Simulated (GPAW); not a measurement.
# The Pd L₃ edge of LiPd

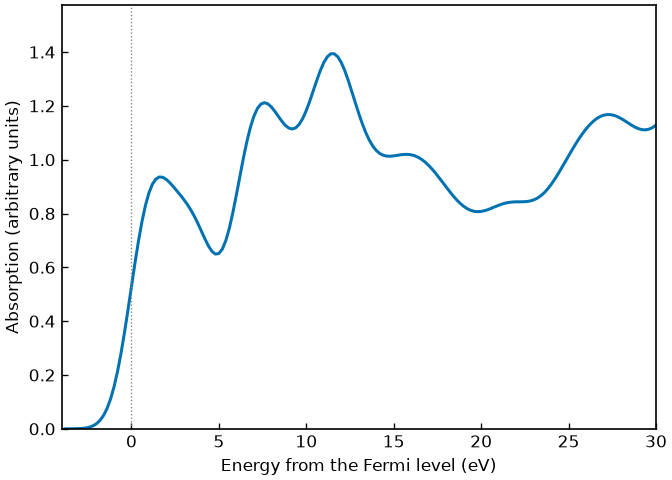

LiPd in the hexagonal space group P6̄m2, a = 2.767 Å and c = 4.131 Å. The nearest neighbours of the Pd atom in question are six Li at 2.61 Å and six Pd at 2.77 Å. GPAW gave the spectrum, with LDA and dipole transitions into the empty bands. One of the 24 atoms of the repeated cell carries a core hole, and the excited electron sits in the lowest empty state. Each line is drawn as a Gaussian of 2.25 eV full width that widens to 3.5 eV at 25 eV.

The curve peaks 11.5 eV above the Fermi level, with others at 1.7 eV, 7.6 eV and 27.3 eV. Half of the greatest height is reached at 0.4 eV. Only the L₃ part is shown: the L₂ edge isn't added. With holes 6.9 Å apart the shape may not be converged with the size of the cell.

Values given without a source come from calculations.

Wall times of the underlying runs (GPAW, LDA, LiPd, cutoff 500 eV), all on 4 MPI ranks of Arm Neoverse V2, shared host:

| run | atoms | k-mesh | spectrum's k-mesh | empty bands | core hole | wall time |
| --- | --- | --- | --- | --- | --- | --- |
| SCF | 2 | 10×10×6 | – | – | – | 6.4 s |
| core-level spectrum | 24 | 4×4×4 | 4×4×4 | 258 | XCH | 23 min |
